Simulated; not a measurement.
## Electronic structure of MgO in real space

Input file:

```
crystal:
  lattice:
    - [3.255403447, 0.0, 0.0]
    - [-1.6277017235, 2.8192620847, 0.0]
    - [0.0, 0.0, 10.4160299547]
  atoms:
    - { symbol: Mg, position: [0.245184786, 0.6271882512, 0.9695925587] }
    - { symbol: Mg, position: [0.061783987, 0.0276707215, 0.2209429155] }
    - { symbol: Mg, position: [-0.061783987, -0.0276707215, 0.7209429155] }
    - { symbol: Mg, position: [0.754815214, 0.3728117488, 0.4695925587] }
    - { symbol: O, position: [0.2670216724, 0.6369681704, 0.7799203897] }
    - { symbol: O, position: [0.0816106174, 0.0365503228, 0.5295423161] }
    - { symbol: O, position: [-0.0816106174, -0.0365503228, 0.0295423161] }
    - { symbol: O, position: [0.7329783276, 0.3630318296, 0.2799203897] }
basis:
  ecutwfc: 520.0
kpoints:
  mp_grid: { grid: [9, 9, 4] }
hamiltonian:
  xc: pbesol
  pseudopotentials: { kind: paw, paw: { folder: soft_1 } }
scf:
  occupations: { method: gaussian, width: 0.05 }
output:
  forces: true
  stress: true
  eigenvalues: true
  write_density: true
  write_potential: true
  elf: true
  volumetric_format: npy
```

Command:

```sh
dft run input.yaml --threads 2 --pin off --max-ram 4096MiB --backend cpu --events-out ev --progress --plain --runs-dir out
```

Below, planes, directions and counts refer to the conventional cell (a = 3.26 Å, b = 10.42 Å, c = 3.26 Å, α = 90.00°, β = 120.00°, γ = 90.00°).

Space group P2₁; a point of a scan over the structure, not its minimum; a structure from a database of computed crystals, not necessarily the ambient phase; PAW files of the earlier set (soft_1).

Theory: DFT PBEsol, scalar-relativistic, plane waves, PAW.

The density is the valence pseudo-density of a PAW calculation; it isn't the true density close to the nuclei.

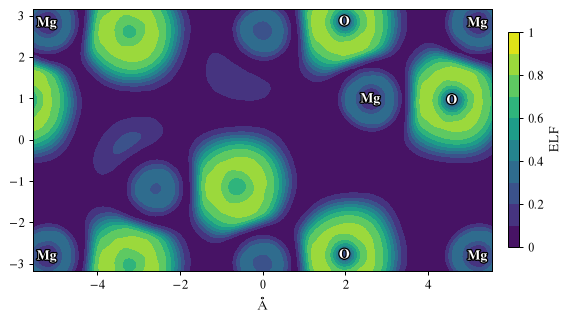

Figure 1. ELF on the (101) plane of the conventional cell.

Question: What does the map show?

Answer: The section cuts through Mg and O sites. Atoms just off the plane (Mg, 0.3 Å away and O, 0.3 Å away) can leave unmarked features too. Mg–O (1.97 Å): the ELF peaks at about 0.85 in the valence shell of O, 0.7 Å from its nucleus, and is about 0.35 at the midpoint: a largely ionic contact.

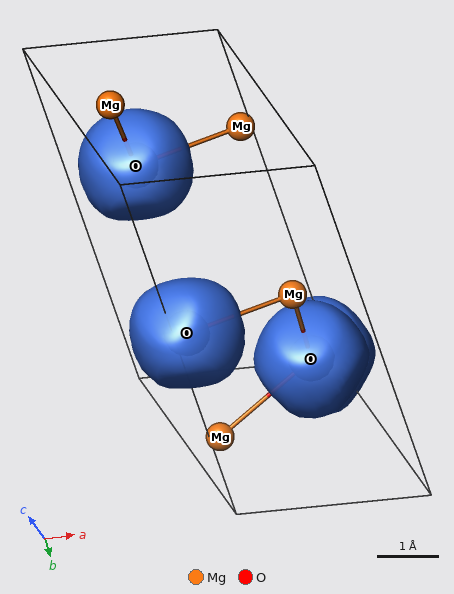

Figure 2. Isosurface of the ELF at 0.7 (blue), seen at an oblique angle. Core shells and regions of very low density are left out. Sticks mark near contacts.

Question: Where are the electrons localised?

Answer: The surface consists of four regions wrapped around O (the valence shell of each), counted in one cell of 8 atoms. Regions shared between cells count once. Along the contacts the grid gives the following. Mg–O (2.03 Å): the ELF peaks at about 0.85 in the valence shell of O, 0.7 Å from its nucleus, and is about 0.40 at the midpoint: a closed-shell, largely ionic contact.

Question: Metal or insulator at this level of theory?

Answer: It is gapped, with a Kohn–Sham gap of 3.3 eV on the k-point mesh (the band edges may lie off the mesh, which would make the gap smaller).

Timing: the PBEsol single point behind this (8 atoms in its input) took 63 s of wall time on 2 threads of Arm Neoverse N1, with a peak memory of 0.65 GiB. The host was shared with other jobs. The program was a development build.
